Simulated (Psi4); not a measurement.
# C2H6S (SMILES CSC): BHLYP/cc-pVDZ

What is the vertical ionisation energy of C2H6S at BHLYP/cc-pVDZ? 

The calculation is run with Psi4 1.11.

1 further run of the same task is left out (set aside as unsound or not needed).

**Experimental background.**

From NIST CCCBDB, for the gas: dipole moment 1.5 D.

How close the calculation comes is told below.

### 1 Starting point

C2H6S has 9 atoms, charge 0, and is taken as a singlet. As SMILES, `CSC`. The shape is that of a PBE0-D4/def2-TZVP optimisation.

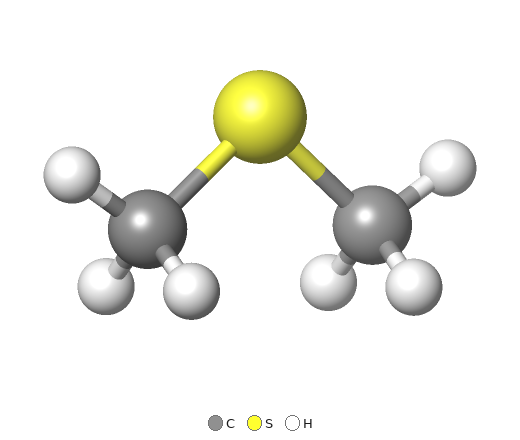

Viewed from a chosen angle; carbon grey, sulfur yellow, hydrogen white.

### 2 Energy and gradient at BHLYP/cc-pVDZ

File input.dat:

```
memory 1600 mb

molecule {
  0 1
  C     -0.474900     1.046900    -0.732500
  S      0.826500    -0.185400    -0.836000
  C      0.522600    -1.063400     0.700100
  H     -1.461300     0.579200    -0.706700
  H     -0.404700     1.666000    -1.627400
  H     -0.347400     1.684100     0.145100
  H     -0.474300    -1.508800     0.710500
  H      1.262800    -1.861300     0.767400
  H      0.639300    -0.403800     1.562500
  units angstrom
  symmetry c1
  no_reorient
  no_com
}

set basis cc-pVDZ
set reference rks
set puream true
set e_convergence 1e-09
set d_convergence 1e-08
set scf_type pk
set dft_radial_points 99
set dft_spherical_points 590

e_tot, wfn = gradient('bhhlyp', return_wfn=True)
oeprop(wfn, 'WIBERG_LOWDIN_INDICES', 'MAYER_INDICES', 'LOWDIN_CHARGES')
print_variables()
```

On the command line:

```
psi4 input.dat output.dat -n 1
```

output.dat, cut to the lines that bear on the results:

```text
[...]
  Running in c1 symmetry.
[...]
  Nuclear repulsion =  111.397065897572247
[...]
  Multiplicity = 1
[...]
  Nalpha       = 17
  Nbeta        = 17
[...]
    Number of basis functions: 76
[...]
   @RKS iter   1:  -477.81082584224384   -3.40164e-01   6.71435e-03 ADIIS/DIIS
[...]
   @RKS iter   9:  -477.95387440369711   -3.16049e-11   6.80030e-09 DIIS
[...]
    Orbital Energies [Eh]
    ---------------------
    Doubly Occupied:
       1A    -90.043329     2A    -10.613359     3A    -10.613339
       4A     -8.316232     5A     -6.174086     6A     -6.170985
       7A     -6.165653     8A     -0.907281     9A     -0.805715
      10A     -0.681627    11A     -0.508397    12A     -0.507644
      13A     -0.488705    14A     -0.472158    15A     -0.418911
      16A     -0.362585    17A     -0.265997
[...]
  @RKS Final Energy:  -477.95387440369711
   => Energetics <=
    Nuclear Repulsion Energy =            111.3970658975722472
    One-Electron Energy =                -877.3649074212671621
    Two-Electron Energy =                 307.9946669909663797
    DFT Exchange-Correlation Energy =     -19.9806998709686034
    Empirical Dispersion Energy =           0.0000000000000000
    VV10 Nonlocal Energy =                  0.0000000000000000
    Total Energy =                       -477.9538744036971138
[...]
 Multipole Moments:
 ------------------------------------------------------------------------------------
     Multipole            Electronic (a.u.)      Nuclear  (a.u.)        Total (a.u.)
 ------------------------------------------------------------------------------------
 L = 1.  Multiply by 2.5417464519 to convert [e a0] to [Debye]
 Dipole X            :        -24.4621257           24.0460091           -0.4161166
 Dipole Y            :          5.5909117           -5.4991030            0.0918087
 Dipole Z            :         24.4604171          -24.0354266            0.4249905
 Magnitude           :                                                    0.6018296
[...]
  -Total Gradient:
     Atom            X                  Y                   Z
    ------   -----------------  -----------------  -----------------
       1        0.003035068384    -0.003337131090     0.000335066042
       2       -0.004780430180     0.001046748004     0.004880918389
       3        0.000202174577     0.002606324331    -0.003695282850
       4        0.000910711440     0.000254097490    -0.000124310359
       5        0.000128734911    -0.000620644827     0.000633504945
       6        0.000078813196    -0.000557416173    -0.000742686321
       7        0.000888250523     0.000371599388    -0.000200500356
       8       -0.000496106616     0.000696032994    -0.000258795522
       9        0.000028863466    -0.000458744953    -0.000823911766
[...]
```

It took 25 s on 1 thread of AMD EPYC 7R43 (Zen 3), shared host; peak memory 0.91 GiB.

### 3 The doublet cation at the same level

File job.json:

```json
{
  "schema_name": "qcschema_input",
  "schema_version": 1,
  "molecule": {
    "schema_name": "qcschema_molecule",
    "schema_version": 2,
    "symbols": ["C", "S", "C", "H", "H", "H", "H", "H", "H"],
    "geometry": [-0.89743094, 1.97835428, -1.38422439, 1.56185864, -0.35035522, -1.57981104, 0.98757087, -2.00953476, 1.32299726, -2.76145679, 1.09452937, -1.33546945, -0.76477216, 3.14828372, -3.0753403, -0.65649086, 3.18248777, 0.27419926, -0.8962971, -2.85121878, 1.34265041, 2.38634615, -3.51734724, 1.45017583, 1.20810191, -0.76307141, 2.95269707],
    "molecular_charge": 1,
    "molecular_multiplicity": 2,
    "fix_symmetry": "c1"
  },
  "driver": "gradient",
  "model": {
    "method": "bhhlyp",
    "basis": "cc-pVDZ"
  },
  "keywords": {
    "reference": "uks",
    "puream": true,
    "e_convergence": 1e-09,
    "d_convergence": 1e-08,
    "scf_type": "pk",
    "dft_radial_points": 99,
    "dft_spherical_points": 590,
    "maxiter": 200,
    "scf_properties": ["LOWDIN_CHARGES", "MAYER_INDICES", "QUADRUPOLE"]
  }
}
```

On the command line:

```
psi4 --qcschema job.json -n 1 --memory 1600MB
```

stdout, cut to the lines that bear on the results:

```text
[...]
  Running in c1 symmetry.
[...]
  Nuclear repulsion =  111.397065927313164
[...]
  Multiplicity = 2
[...]
  Nalpha       = 17
  Nbeta        = 16
[...]
    Number of basis functions: 76
[...]
   @UKS iter   1:  -477.50796973467754   -3.73082e-02   6.55727e-03 DIIS/ADIIS
[...]
   @UKS iter  13:  -477.64125568773926   -2.27374e-12   4.12350e-09 DIIS
[...]
   @S^2 Observed:                7.556160843E-01
[...]
    Orbital Energies [Eh]
    ---------------------
    Alpha Occupied:
       1A    -90.394880     2A    -10.847104     3A    -10.847083
       4A     -8.663686     5A     -6.528570     6A     -6.516717
       7A     -6.513351     8A     -1.199599     9A     -1.044984
      10A     -0.949405    11A     -0.762645    12A     -0.743837
      13A     -0.737454    14A     -0.706380    15A     -0.661620
      16A     -0.641416    17A     -0.597168
    Alpha Virtual:
      18A     -0.152310    19A     -0.112534    20A     -0.091807
      21A     -0.043263    22A     -0.039746    23A     -0.019418
      24A     -0.008803    25A      0.008379    26A      0.171831
[...]
  @UKS Final Energy:  -477.64125568773926
   => Energetics <=
    Nuclear Repulsion Energy =            111.3970659273131645
    One-Electron Energy =                -867.9607158043629624
    Two-Electron Energy =                 298.7295727563436003
    DFT Exchange-Correlation Energy =     -19.8071785670330804
    Empirical Dispersion Energy =           0.0000000000000000
    VV10 Nonlocal Energy =                  0.0000000000000000
    Total Energy =                       -477.6412556877392603
[...]
  -Total Gradient:
     Atom            X                  Y                   Z
    ------   -----------------  -----------------  -----------------
       1       -0.000572868344    -0.009651302168     0.013241081773
       2        0.013324609574    -0.002945843498    -0.013608655098
       3       -0.010915557113     0.012163004668    -0.001569762313
       4       -0.000617731417     0.005801627117    -0.001783559297
       5       -0.000797374479     0.000050131282     0.000973850645
       6       -0.003555580783     0.002900192216    -0.004011859677
       7        0.003512052735    -0.002861386169     0.004104437649
       8       -0.000928623271     0.000325585687     0.000789568722
       9        0.000547487385    -0.005781217920     0.001868558482
[...]
```

Run time: 41 s. Hardware: 1 thread of AMD EPYC 7R43 (Zen 3), shared host; peak memory 0.91 GiB.

### 4 Outcome

Level: BHLYP/cc-pVDZ.

| quantity | value |
| --- | --- |
| singlet C2H6S: total energy | -477.95387 Eh |
| singlet C2H6S: dipole moment | 1.53 D |
| singlet C2H6S: HOMO energy | -7.24 eV |
| singlet C2H6S: LUMO energy | 2.55 eV |
| singlet C2H6S: HOMO–LUMO gap | 9.79 eV |
| singlet C2H6S: largest force on an atom | 0.355 eV/Å |
| doublet cation: total energy | -477.64126 Eh |
| doublet cation: HOMO energy (highest over α and β) | -16.25 eV |
| doublet cation: LUMO energy (lowest over α and β) | -9.78 eV |
| doublet cation: ⟨S²⟩ | 0.756 |
| doublet cation: largest force on an atom | 0.991 eV/Å |
| vertical ionisation energy (to the doublet cation) | 8.507 eV |

**Reading.** The vertical ionisation energy comes to 8.51 eV (196 kcal/mol). The largest force (singlet C2H6S) is 0.36 eV/Å: the shape isn't a stationary point for this species at this level. The negative HOMO energy of the first species, 7.24 eV, lies 1.27 eV below that difference. At BHLYP/cc-pVDZ: Experiment gives 1.50 D for the dipole moment (NIST CCCBDB), so the computed value is 0.03 D (2.0 %) too high.
